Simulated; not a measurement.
# La2Sb (I4/mmm): electron–phonon coupling and resistivity

The plan: relax La2Sb (I4/mmm), check its phonons, and, if the lattice is stable, compute its Eliashberg function and ρ(T).

Method: DFT PBEsol, scalar-relativistic, plane waves, PAW; PAW set soft_1.

## (1) Starting point

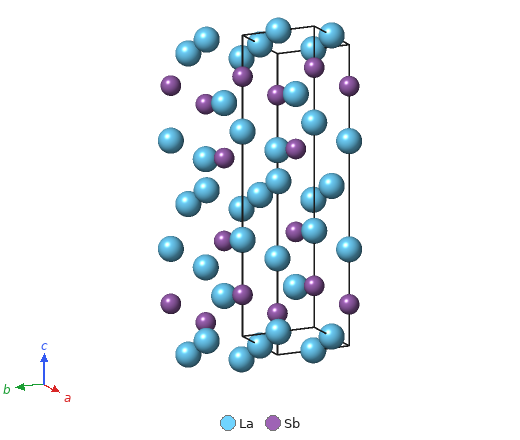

Start, viewed from a free direction; lanthanum blue, antimony purple. 1×2×1 cells are drawn. This picture shows the conventional cell, with its axes. Some periodic images of atoms are drawn too.

## (2) Relaxing cell and atoms

The structure is brought to rest under this functional.

The input, input.yaml:

```yaml
crystal:
  lattice:
    - [-2.3145, 2.3145, 9.049]
    - [2.3145, -2.3145, 9.049]
    - [2.3145, 2.3145, -9.049]
  atoms:
    - { symbol: La, position: [0.5, 0.0, 0.5] }
    - { symbol: La, position: [0.0, 0.5, 0.5] }
    - { symbol: La, position: [0.3203, 0.3203, 0.0] }
    - { symbol: La, position: [0.6797, 0.6797, 0.0] }
    - { symbol: Sb, position: [0.1377, 0.1377, 0.0] }
    - { symbol: Sb, position: [0.8623, 0.8623, 0.0] }
kpoints:
  mp_grid: { grid: [8, 8, 8] }
hamiltonian:
  xc: pbesol
  pseudopotentials: { kind: paw, paw: { folder: soft_1 }, xc_functional: pbe }
scf:
  occupations: { method: gaussian, width: 0.1 }
output:
  forces: true
  stress: true
  eigenvalues: true
relax:
  adjacent_minimum: "off"
  f_tol: 0.005
  max_steps: 80
  cell: { stress_tol: 0.05 }
```

The run is started by

```sh
> dft run input.yaml --threads 8 --pin off --max-ram 20480MiB --backend cpu --events-out ev --progress --plain --runs-dir out
```

Numbers of over 12 decimals in the logs are rounded to 6 here.

Log:

```text
basis.fft_grid_basis auto: the FFT boxes are laid along the combinations [[1, 0, 1], [0, 1, 1], [0, 0, 1]] of the cell's own vectors, 4.629, 4.629 and 9.623 Å long. The dense box has 32×32×72 points. Along the cell's own vectors, as sized, it would have 72×72×72, 5.06 times as many. Of the 16 symmetry operations that the crystal satisfies within crystal.symmetry.tolerance (time reversal apart; of a slab, those that k [...]
Engine: dft, aarch64-unknown-linux-gnu
Pseudopotentials: kind: paw
Pseudopotential: La, paw, valence charge 11, recommended cutoff 420 eV (normal), soft_1/La.paw
Pseudopotential: Sb, paw, valence charge 15, recommended cutoff 420 eV (normal), soft_1/Sb.paw
Functional definition: PBEsol
  exchange = pbesol_x
  correlation = pbesol_c
Crystal: 6 atoms, lattice volume = 193.899 Å³
Basis set: ecut = 420 eV, 3775 PW (Γ), FFT grids on a1+a3, a2+a3, a3, exchange–correlation on 64×64×144 points (8 copies of the dense FFT grid, shifted against one another)
Bands: 45, of which v1, the nominal top of the filled ones, is band 37 counted from 1 (36 counted from 0)
Symmetry: 16 space group operations
Space group: I4/mmm (ITA 139), of the structure as read, at distance tolerance 5.8e-5 Å
k-points: 59 of 512
Non-local potential: La, projectors of the file, l = 0: 3, l = 1: 2, l = 2: 2, l = 3: 3
Non-local potential: Sb, projectors of the file, l = 0: 2, l = 1: 2, l = 2: 2, l = 3: 1
PAW form: soft (Blöchl's): semilocal exchange-correlation on the pseudo side does not see the compensation charge
PAW frozen core: La, regenerated for the run's functional, and the local potential with it (the file was generated under x = pbe(κ = 0.804, μ = 0.219515), c = pbe(β = 0.066725))
PAW frozen core: Sb, regenerated for the run's functional, and the local potential with it (the file was generated under x = pbe(κ = 0.804, μ = 0.219515), c = pbe(β = 0.066725))
PAW one-centre angular grid: La, 590 points (default); XC on 64 Gauss nodes
PAW one-centre angular grid: Sb, 590 points (default); XC on 64 Gauss nodes
Initial density: superposition of atomic densities (chi_scale 0.1, normalization cell, long waves kept (reshape's long-wave potential 0.14 eV rms))
Initial wavefunctions: pseudopotential atomic-orbital guess
Functional: x = pbesol(κ = 0.804, μ = 0.123457), c = pbesol(β = 0.046)
SCF iter   1: F=—  HF=-37476.239510 eV  |F-HF|=—  |Δ(HF+E_count)|=         —  Δρ=6.98e-2  dr2=9.85e1  ethr=3.10e-3  ⟨swp⟩=6.1  Hψ=12156  notcnv=0
preconditioner: auto → Kerker (q_TF=auto, 2.324 Å⁻¹)  [metal: Δε(μ)=0.016 eV  Ē_g=2.959 eV  σ=0.100 eV  W_gap=0.09  n_scr=42 (ndim 8)  ℏωp=12.5 eV  f_vac=0.000  D(μ)=7.79/eV (n_scr^D=50)]
SCF iter   2: F=—  HF=-37470.007134 eV  |F-HF|=—  |Δ(HF+E_count)|=    6.23e0  Δρ=3.40e-2  dr2=2.51e1  ethr=3.10e-3  ⟨swp⟩=7.6  Hψ=8606  notcnv=0  defer=88
SCF iter   3: F=—  HF=-37467.927076 eV  |F-HF|=—  |Δ(HF+E_count)|=    2.08e0  Δρ=1.37e-2  dr2=5.60e-1  ethr=3.10e-3  ⟨swp⟩=11.5  Hψ=10064  notcnv=0  defer=148
SCF iter   4: F=—  HF=-37467.790942 eV  |F-HF|=—  |Δ(HF+E_count)|=   1.36e-1  Δρ=5.07e-3  dr2=8.16e-2  ethr=7.56e-4  ⟨swp⟩=7.1  Hψ=5312  notcnv=0  defer=163
SCF iter   5: F=—  HF=-37467.768159 eV  |F-HF|=—  |Δ(HF+E_count)|=   2.28e-2  Δρ=9.17e-4  dr2=5.17e-3  ethr=1.10e-4  ⟨swp⟩=6.4  Hψ=5962  notcnv=0  defer=140
SCF iter   6: F=—  HF=-37467.767838 eV  |F-HF|=—  |Δ(HF+E_count)|=   3.20e-4  Δρ=3.43e-4  dr2=4.18e-4  ethr=6.99e-6  ⟨swp⟩=4.2  Hψ=5241  notcnv=0  defer=111
SCF iter   7: F=—  HF=-37467.767749 eV  |F-HF|=—  |Δ(HF+E_count)|=   8.98e-5  Δρ=1.27e-4  dr2=1.28e-4  ethr=5.64e-7  ⟨swp⟩=2.5  Hψ=4725  notcnv=0  defer=108
SCF iter   8: F=—  HF=-37467.767735 eV  |F-HF|=—  |Δ(HF+E_count)|=   1.33e-5  Δρ=4.38e-5  dr2=2.41e-5  ethr=1.73e-7  ⟨swp⟩=3.1  Hψ=4583  notcnv=0  defer=104
SCF iter   9: F=—  HF=-37467.767750 eV  |F-HF|=—  |Δ(HF+E_count)|=   1.48e-5  Δρ=1.55e-5  dr2=8.47e-7  ethr=3.25e-8  ⟨swp⟩=1.6  Hψ=2770  notcnv=0  defer=102
SCF iter  10: F=—  HF=-37467.767750 eV  |F-HF|=—  |Δ(HF+E_count)|=   1.32e-7  Δρ=4.86e-6  dr2=4.30e-7  ethr=1.35e-10  ⟨swp⟩=32.4  Hψ=27397  notcnv=0
SCF iter  11: F=-37467.767750 eV  HF=-37467.767750 eV  |F-HF|=4.33e-9  |Δ(HF+E_count)|=   2.55e-8  Δρ=1.24e-6  dr2=5.36e-9  ethr=1.35e-10  ⟨swp⟩=5.9  Hψ=11027  notcnv=0
SCF 1 converged in 11 iterations: F = -37467.767750 eV  dr2 = 5.36e-9
  greatest PAW one-centre occupation: 0.995 electrons in one spin orbital (limit 2), on the Sb atom at site 5 (counted from 0), in its partial waves of l = 2
relax step   1: F+E_penalty+E_count = -37467.76775003 eV  Δ(F+E_penalty+E_count) = +0.000e0 eV  max|allowed force component| = 8.747e-2 eV/Å  Δτ_max = 0.0000 Å  P = -1.585 GPa  Ω = 193.899 Å³  (11 SCF iters, dr2 threshold 1.00e-7 eV, accepted)
Crystal: 6 atoms, lattice volume = 185.415 Å³
Basis set: ecut = 420 eV, 3621 PW (Γ), FFT grids on a1+a3, a2+a3, a3, exchange–correlation on 64×64×144 points (8 copies of the dense FFT grid, shifted against one another)
Initial density: handed on by an earlier stage of this run
Initial wavefunctions: those handed on with the density
iter 1 solved again at ethr=6.69e-4 eV; its pass at ethr=3.10e-3 eV (dr2=4.95e-1 eV) is discarded
SCF iter   1: F=—  HF=-37467.820580 eV  |F-HF|=—  |Δ(HF+E_count)|=         —  Δρ=4.52e-3  dr2=5.02e-1  ethr=6.69e-4  ⟨swp⟩=1.3  Hψ=18074  notcnv=0
preconditioner: auto → Kerker (q_TF=auto, 2.341 Å⁻¹)  [metal: Δε(μ)=0.007 eV  Ē_g=11.070 eV  σ=0.100 eV  W_gap=0.04  n_scr=42 (ndim 8)  ℏωp=18.5 eV  f_vac=0.000  D(μ)=9.62/eV (n_scr^D=80)]
SCF iter   2: F=—  HF=-37467.793910 eV  |F-HF|=—  |Δ(HF+E_count)|=   2.67e-2  Δρ=1.54e-3  dr2=1.81e-2  ethr=6.69e-4  ⟨swp⟩=5.0  Hψ=4207  notcnv=0  defer=24
SCF iter   3: F=—  HF=-37467.792017 eV  |F-HF|=—  |Δ(HF+E_count)|=   1.89e-3  Δρ=7.24e-4  dr2=2.55e-3  ethr=2.44e-5  ⟨swp⟩=2.4  Hψ=3868  notcnv=0  defer=40
SCF iter   4: F=—  HF=-37467.791377 eV  |F-HF|=—  |Δ(HF+E_count)|=   6.40e-4  Δρ=1.85e-4  dr2=4.67e-4  ethr=3.44e-6  ⟨swp⟩=2.5  Hψ=4484  notcnv=0  defer=46
SCF iter   5: F=—  HF=-37467.791363 eV  |F-HF|=—  |Δ(HF+E_count)|=   1.36e-5  Δρ=6.13e-5  dr2=4.07e-5  ethr=6.32e-7  ⟨swp⟩=2.0  Hψ=4470  notcnv=0  defer=45
SCF iter   6: F=—  HF=-37467.791360 eV  |F-HF|=—  |Δ(HF+E_count)|=   3.37e-6  Δρ=1.87e-5  dr2=3.22e-6  ethr=5.50e-8  ⟨swp⟩=1.8  Hψ=2992  notcnv=0  defer=46
SCF iter   7: F=-37467.791360 eV  HF=-37467.791360 eV  |F-HF|=1.33e-7  |Δ(HF+E_count)|=   2.47e-7  Δρ=3.99e-6  dr2=1.51e-7  ethr=8.11e-10  ⟨swp⟩=15.7  Hψ=17153  notcnv=0
[...]
Crystal: 6 atoms, lattice volume = 188.329 Å³
Basis set: ecut = 420 eV, 3671 PW (Γ), FFT grids on a1+a3, a2+a3, a3, exchange–correlation on 64×64×144 points (8 copies of the dense FFT grid, shifted against one another)
iter 1 solved again at ethr=6.77e-5 eV; its pass at ethr=3.10e-3 eV (dr2=5.01e-2 eV) is discarded
SCF iter   1: F=—  HF=-37467.802300 eV  |F-HF|=—  |Δ(HF+E_count)|=         —  Δρ=1.42e-3  dr2=5.07e-2  ethr=6.77e-5  ⟨swp⟩=1.2  Hψ=15453  notcnv=0
preconditioner: auto → Kerker (q_TF=auto, 2.335 Å⁻¹)  [metal: Δε(μ)=0.008 eV  Ē_g=11.064 eV  σ=0.100 eV  W_gap=0.04  n_scr=42 (ndim 8)  ℏωp=18.4 eV  f_vac=0.000  D(μ)=9.38/eV (n_scr^D=80)]
SCF iter   2: F=—  HF=-37467.799477 eV  |F-HF|=—  |Δ(HF+E_count)|=   2.82e-3  Δρ=5.41e-4  dr2=2.86e-3  ethr=6.77e-5  ⟨swp⟩=2.7  Hψ=2953  notcnv=0
SCF iter   3: F=—  HF=-37467.799107 eV  |F-HF|=—  |Δ(HF+E_count)|=   3.70e-4  Δρ=2.41e-4  dr2=3.61e-4  ethr=3.87e-6  ⟨swp⟩=2.0  Hψ=4749  notcnv=0
SCF iter   4: F=—  HF=-37467.799053 eV  |F-HF|=—  |Δ(HF+E_count)|=   5.42e-5  Δρ=5.01e-5  dr2=1.66e-5  ethr=4.88e-7  ⟨swp⟩=2.0  Hψ=3210  notcnv=0
SCF iter   5: F=—  HF=-37467.799053 eV  |F-HF|=—  |Δ(HF+E_count)|=   8.62e-7  Δρ=1.93e-5  dr2=1.38e-6  ethr=2.25e-8  ⟨swp⟩=2.4  Hψ=4257  notcnv=0
SCF iter   6: F=-37467.799053 eV  HF=-37467.799053 eV  |F-HF|=2.47e-8  |Δ(HF+E_count)|=   2.31e-7  Δρ=4.64e-6  dr2=5.49e-8  ethr=8.11e-10  ⟨swp⟩=13.7  Hψ=16796  notcnv=0
SCF 3 converged in 6 iterations: F = -37467.799053 eV  dr2 = 5.49e-8
relax step   3: F+E_penalty+E_count = -37467.79905314 eV  Δ(F+E_penalty+E_count) = -7.694e-3 eV  max|allowed force component| = 2.310e-3 eV/Å  Δτ_max = 0.0037 Å  P = -0.039 GPa  Ω = 188.329 Å³  energy of the carried Pulay correction = +2.817e-4 eV  (6 SCF iters, dr2 threshold 6.00e-7 eV, accepted)
[...]
relax step   4: F+E_penalty+E_count = -37467.79905187 eV  Δ(F+E_penalty+E_count) = +1.268e-6 eV  max|allowed force component| = 1.270e-2 eV/Å  Δτ_max = 0.0035 Å  P = -0.018 GPa  Ω = 188.237 Å³  energy of the carried Pulay correction = +2.865e-4 eV  (6 SCF iters, dr2 threshold 7.73e-9 eV, rejected (line search))
[...]
relax step   5: F+E_penalty+E_count = -37467.79909241 eV  Δ(F+E_penalty+E_count) = -3.928e-5 eV  max|allowed force component| = 2.352e-4 eV/Å  Δτ_max = 0.0005 Å  P = -0.003 GPa  Ω = 188.202 Å³  energy of the carried Pulay correction = +2.883e-4 eV  (8 SCF iters, accepted)
Basis set: ecut = 420 eV, 3671 PW (Γ), FFT grids on a1+a3, a2+a3, a3, exchange–correlation on 64×64×128 points (8 copies of the dense FFT grid, shifted against one another)
Initial wavefunctions: pseudopotential atomic-orbital guess (no wavefunctions were taken with the density)
iter 1 solved again at ethr=6.57e-7 eV; its pass at ethr=3.10e-3 eV (dr2=4.86e-4 eV) is discarded
SCF iter   1: F=—  HF=-37467.798696 eV  |F-HF|=—  |Δ(HF+E_count)|=         —  Δρ=1.19e-5  dr2=5.01e-8  ethr=6.57e-7  ⟨swp⟩=4.3  Hψ=21539  notcnv=0
eigensolver tolerance schedule: the retry pair's looser diagonalisation over-reported the residual by 9713.89 of it (diagonalisation noise at an unbounded share of the residual, at the tolerance the schedule requests for it); recorded, not acted on — ethr = c·dr2/N_el stays at c = 1.0e-1
preconditioner: auto → Kerker (q_TF=auto, 2.335 Å⁻¹)  [metal: Δε(μ)=0.002 eV  Ē_g=11.058 eV  σ=0.100 eV  W_gap=0.01  n_scr=42 (ndim 8)  ℏωp=18.4 eV  f_vac=0.000  D(μ)=9.65/eV (n_scr^D=80)]
SCF iter   2: F=—  HF=-37467.798817 eV  |F-HF|=—  |Δ(HF+E_count)|=   1.21e-4  Δρ=6.88e-6  dr2=1.96e-8  ethr=6.76e-11  ⟨swp⟩=3.8  Hψ=7146  notcnv=0
SCF iter   3: F=—  HF=-37467.798817 eV  |F-HF|=—  |Δ(HF+E_count)|=   1.28e-8  Δρ=1.60e-6  dr2=1.07e-8  ethr=2.65e-11  ⟨swp⟩=2.0  Hψ=4735  notcnv=0
SCF iter   4: F=—  HF=-37467.798817 eV  |F-HF|=—  |Δ(HF+E_count)|=   2.84e-9  Δρ=6.53e-7  dr2=5.70e-10  ethr=1.45e-11  ⟨swp⟩=2.0  Hψ=4080  notcnv=0
SCF iter   5: F=-37467.798817 eV  HF=-37467.798817 eV  |F-HF|=2.91e-11  |Δ(HF+E_count)|=  1.53e-10  Δρ=1.32e-7  dr2=2.95e-11  ethr=1.00e-12  ⟨swp⟩=12.2  Hψ=16292  notcnv=0
SCF 6 converged in 5 iterations: F = -37467.798817 eV  dr2 = 2.95e-11
relax step   6: F+E_penalty+E_count = -37467.79881734 eV  Δ(F+E_penalty+E_count) = +2.751e-4 eV  max|allowed force component| = 2.313e-4 eV/Å  Δτ_max = 0.0000 Å  P = -0.004 GPa  Ω = 188.202 Å³  stress off target by 7.04e-3 GPa  SCF on the basis re-selected at this cell (its energy is not comparable with the rows above)  (5 SCF iters)
basis re-selected at this cell: Δ(F+E_penalty+E_count) = +2.751e-4 eV, ΔP = -0.000 GPa vs the last step (what re-selecting the basis moved, of the pressure what is left beyond the Pulay correction that the steps carried, after the strain that the cell walked since its last selection, with what the two solves' SCF thresholds leave and, on support functions, any second-order correction that the steps lacked; it is no measure of the basis error at this ecutwfc). The dense FFT grid was sized anew with the basis: this SCF ran on 32×32×64 points, the steps before it on 32×32×72, so part of this shift can come from that change (see relax.cell in the input reference). [rest of the remark cut]
SCF converged after 5 iterations
Free energy (F): -37467.798817 eV
Harris-Foulkes:  -37467.798817 eV  (|F-HF|=2.91e-11)
Internal energy: -37467.750592 eV  (E = F + TS)
E sigma→0 (E₀):  -37467.774705 eV
Entropy (-TS):   -0.048226 eV (-8.038 meV/atom)
Fermi energy:    11.881767 eV
--- Per-component energies (eV) ---
  E_band       = -405.067013
  E_kinetic    = 1080.686694
  E_local      = -4475.396191  (includes V_loc(G=0)·N_el)
  E_nonlocal   = 1140.967549
  E_hartree    = 1818.022145
  E_xc         = -766.504904
  E_vxc        = -764.394995  (∫ρ·V_xc dr)
  E_paw        = -30257.016051  (= ΣΔE_a)
  E_vpaw       = -1022.974619  (= ΣTr[D̂ρ^β])
  E_aug_tail   = 0.000260  (compensation charges beyond the density's cutoff)
  E_ewald      = -6009.849950
  E_core_change = 1.339855  (= ΣΔE_core)
  E_smearing   = -0.048226  (= −TS)
  E_closure    = 0.000000  (closes the sum)
  Σ components = -37467.798817   (vs F -37467.798817, Δ=0.00e0)
--- Forces (eV/Å), atoms counted from 1 ---
  atom   1  La     0.00000000     0.00000000     0.00000000
  atom   2  La     0.00000000     0.00000000     0.00000000
  atom   3  La     0.00000000     0.00000000    -0.00023130
  atom   4  La     0.00000000     0.00000000     0.00023130
  atom   5  Sb     0.00000000    -0.00000000    -0.00006207
  atom   6  Sb     0.00000000     0.00000000     0.00006207
  max |Σ_I F_I| component: 8.67e-19 eV/Å
--- Stress (GPa, compression-positive) ---
       -0.007039       0.000000       0.000000
        0.000000      -0.007039       0.000000
        0.000000       0.000000       0.002754
  P = ⅓ Tr σ = -0.0038 GPa (-0.038 kbar)
--- Band table (eV; the first three rows and the last of 59) ---
  k-point 0: bands = [... 33 lower, 10.8096, 10.8096, 10.9805, 11.1750, 11.5593, 11.8276, 12.5175, 12.5175, ... 4 higher]
  k-point 1: bands = [... 33 lower, 10.2318, 10.2459, 11.3489, 11.4008, 11.7627, 11.9708, 12.5771, 12.7526, ... 4 higher]
  k-point 2: bands = [... 33 lower, 10.0771, 10.9878, 11.3876, 11.6574, 11.6872, 12.7764, 13.1467, 13.2727, ... 4 higher]
  k-point 58: bands = [... 33 lower, 10.9297, 10.9835, 11.1450, 11.1450, 11.4284, 12.3815, 12.8838, 12.8838, ... 4 higher]
--- Relaxed structure (5 steps of the walk, 4 accepted, 1 SCFs on fresh bases) ---
  F+E_penalty+E_count = -37467.79881734 eV   max|allowed force component| = 2.313e-4 eV/Å   (the final SCF, on the basis selected at the relaxed cell)
  cell:  # Å, volume = 188.2020 Å³
    - [-2.286200, 2.286200, 9.001929]
    - [2.286200, -2.286200, 9.001929]
    - [2.286200, 2.286200, -9.001929]
  atoms:
    - { symbol: La, position: [0.5, 0, 0.5] }
    - { symbol: La, position: [0, 0.5, 0.5] }
    - { symbol: La, position: [0.320727, 0.320727, 0] }
    - { symbol: La, position: [0.679273, 0.679273, 0] }
    - { symbol: Sb, position: [0.137486, 0.137486, 0] }
    - { symbol: Sb, position: [0.862514, 0.862514, 0] }
```

Wall time 40 s (8 threads of Arm Neoverse V1, shared host); peak memory 1.1 GiB; 5.2 min of CPU time.

The steps of the relaxation:

| step | energy less that of the first step (eV) | largest force component (eV/Å) | pressure (GPa) | volume (Å³) |
| --- | --- | --- | --- | --- |
| 1 | 0.0000 | 0.0875 | -1.59 | 193.90 |
| 2 | -0.0236 | 0.0366 | 0.89 | 185.42 |
| 3 | -0.0313 | 0.0023 | -0.04 | 188.33 |
| 4 | -0.0313 | 0.0127 | -0.02 | 188.24 |
| 5 | -0.0313 | 0.0002 | 0.00 | 188.20 |
| 6* | -0.0311 | 0.0002 | 0.00 | 188.20 |

Relaxation steps marked * repeat the geometry before them on a plane-wave basis chosen anew for their cell, so energy and pressure can jump there. Relaxation step 4 was tried and not accepted.

Forces are held to the 16 operations that the run works with; a distortion that breaks them can't arise in this run.

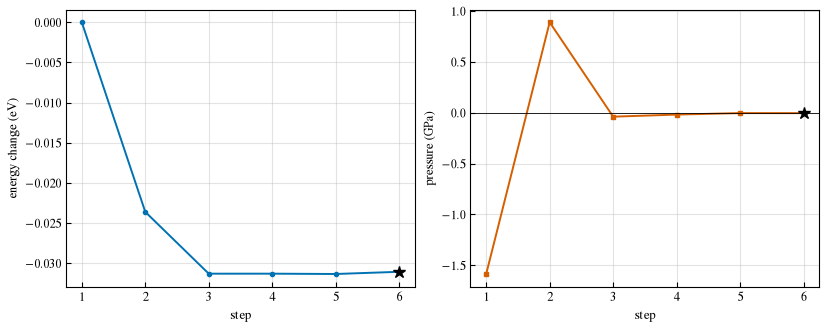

Energy and pressure along the relaxation. Stars mark steps on a basis chosen anew.

| conventional cell, symmetrised | before | after | change |
| --- | --- | --- | --- |
| a (Å) | 4.629 | 4.572 | -1.2 % |
| b (Å) | 4.629 | 4.572 | -1.2 % |
| c (Å) | 18.098 | 18.004 | -0.5 % |
| volume (Å³/atom) | 32.32 | 31.37 | -2.9 % |

Numbers from this step:

```
pressure          : -0.003774 GPa
volume per atom   : 31.37 Å³/atom
metallic on mesh  : yes
gap on the k-mesh : 0 eV
```

The largest force is now 2.3e-4 eV/Å and the largest stress component 0.0070 GPa.

## (3) Tight relaxation

Residual forces and stress shift phonon frequencies, so the cell is relaxed again, with tight thresholds and the mesh and smearing of this input.

input.yaml, the sections that differ from step 2:

```yaml
crystal:
  lattice:
    - [-2.2862002349, 2.2862002349, 9.0019294854]
    - [2.2862002349, -2.2862002349, 9.0019294854]
    - [2.2862002349, 2.2862002349, -9.0019294854]
  atoms:
    - { symbol: La, position: [0.5, 0.0, 0.5] }
    - { symbol: La, position: [0.0, 0.5, 0.5] }
    - { symbol: La, position: [0.3207267346, 0.3207267346, 0.0] }
    - { symbol: La, position: [0.6792732654, 0.6792732654, 0.0] }
    - { symbol: Sb, position: [0.1374855897, 0.1374855897, 0.0] }
    - { symbol: Sb, position: [0.8625144103, 0.8625144103, 0.0] }
scf:
  occupations: { method: methfessel_paxton, width: 0.2 }
relax:
  adjacent_minimum: "off"
  f_tol: 0.001
  max_steps: 60
  cell: { stress_tol: 0.01 }
# kpoints, hamiltonian, output: as in step 2
```

Log:

```text
[the first part of the log is left out]
  E_closure    = -0.000000  (closes the sum)
  Σ components = -37467.781562   (vs F -37467.781562, Δ=0.00e0)
--- Forces (eV/Å), atoms counted from 1 ---
  atom   1  La     0.00000000     0.00000000     0.00000000
  atom   2  La     0.00000000    -0.00000000     0.00000000
  atom   3  La    -0.00000000     0.00000000     0.00011403
  atom   4  La     0.00000000     0.00000000    -0.00011403
  atom   5  Sb    -0.00000000    -0.00000000     0.00003806
[...]
--- Relaxed structure (3 steps of the walk, 3 accepted, 1 SCFs on fresh bases) ---
[...]
cell:  # Å, volume = 188.1029 Å³
    - [-2.285097, 2.285097, 9.005880]
    - [2.285097, -2.285097, 9.005880]
    - [2.285097, 2.285097, -9.005880]
  atoms:
    - { symbol: La, position: [0.5, 0, 0.5] }
    - { symbol: La, position: [0, 0.5, 0.5] }
    - { symbol: La, position: [0.320666, 0.320666, 0] }
    - { symbol: La, position: [0.679334, 0.679334, 0] }
    - { symbol: Sb, position: [0.137481, 0.137481, 0] }
    - { symbol: Sb, position: [0.862519, 0.862519, 0] }
[key lines of the parts left out:]
P = ⅓ Tr σ = -0.0005 GPa (-0.005 kbar)
```

It took 27 s on 8 threads; peak memory 1.1 GiB; 3.4 min of CPU time.

Little changed from the start: no atom moved by 0.005 Å and no cell edge by 0.1 %.

This step gave:

* pressure: -4.91e-4 GPa
* volume per atom: 31.35 Å³/atom

The largest force is now 1.1e-4 eV/Å and the largest stress component 5.2e-4 GPa, small enough for phonons.

(Part 1 of 4 ends here.)

[Logs are printed without paths, hosts, clocks, repeated set-up lines and the standing remarks that a program may print on its own settings, such as how far it seeks lower states.]

[Hosts, paths, dates, database ids (printed as entryN), source tags and the programs' standing remarks are cut or masked in the printed files.]
